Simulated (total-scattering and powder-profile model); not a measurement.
# Pair distribution function of KNi₂S₂

KNi₂S₂ (space group I4/mmm, No. 139), with a = 3.791 Å and c = 12.829 Å. Total scattering of X-rays by this structure would give the G(r) below, computed and cut at Q = 27 Å⁻¹.

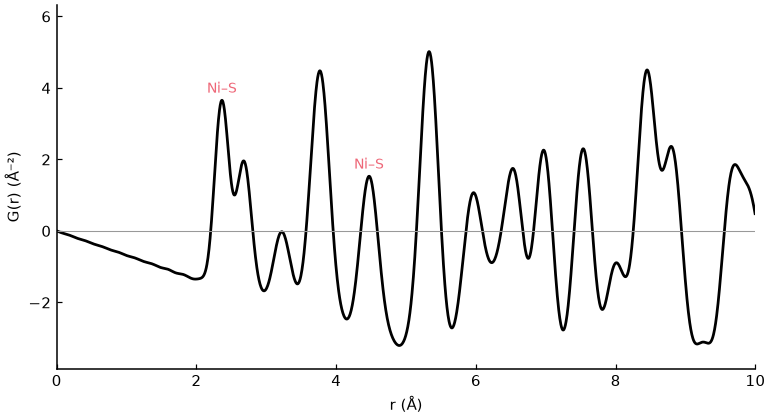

Ni–S pairs make the first peak, at 2.36 Å. In the structure Ni has four S neighbours at 2.36 Å. Ni–Ni pairs at 2.68 Å lie under the same peak or beside it. Next come K–S pairs at 3.23 Å. With X-rays a pair counts by the product of its electrons: Ni–Ni weighs 3.1 times as much as S–S. Below the first distance there are no pairs, so G(r) falls along −4πρ₀r, here with ρ₀ = 0.054 atoms/Å³; the ripples on that line and between the peaks come from the cut at Q = 27 Å⁻¹.
